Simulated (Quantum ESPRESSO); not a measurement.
# Neighbours in ScAl₂, shell by shell

ScAl₂ in the cubic space group Fd3̄m, a = 7.532 Å. The picture shows the structure after relaxing cell and atoms with vdW-DF in Quantum ESPRESSO.

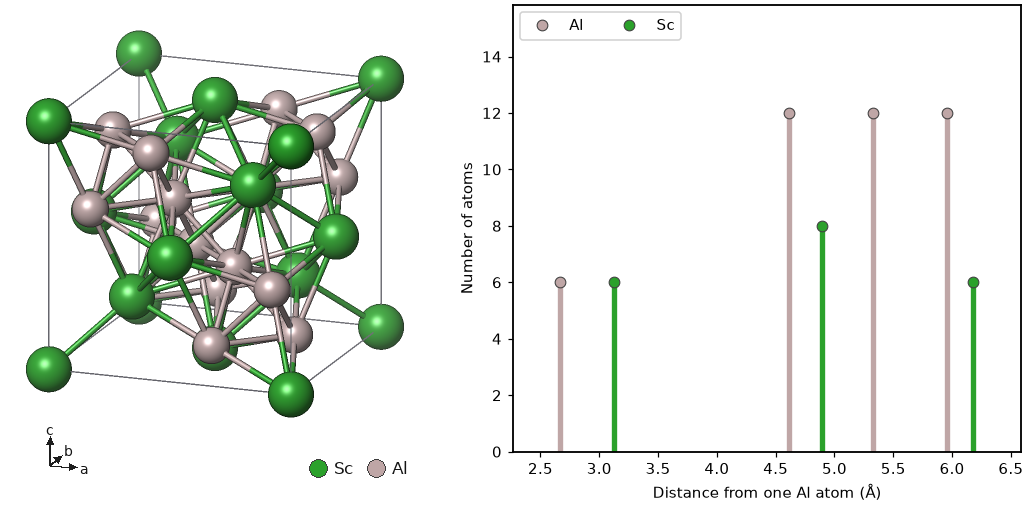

Counting outward from one Al, the atoms come in shells: 6 Al at 2.66 Å, 6 Sc at 3.12 Å, 12 Al at 4.61 Å and 8 Sc at 4.89 Å. These are the distances at which a pair distribution function of the crystal peaks. The nearest atoms are Al themselves.

```
distance (Å)  element  atoms
       2.663       Al      6
       3.123       Sc      6
       4.613       Al     12
       4.892       Sc      8
       5.326       Al     12
       5.955       Al     12
       6.174       Sc      6
```

The structure is taken as given: this run doesn't tell whether it is the form that the compound takes at room conditions.

Measured cost: 1.8 min on 4 MPI ranks of Arm Neoverse V1, shared host (Quantum ESPRESSO's pw.x, cell relaxation, vdW-DF-cx, ScAl2, 6 atoms, k-mesh 6×6×6, cutoff 612.3 eV).

[This study's Quantum ESPRESSO runs used version 7.5.]
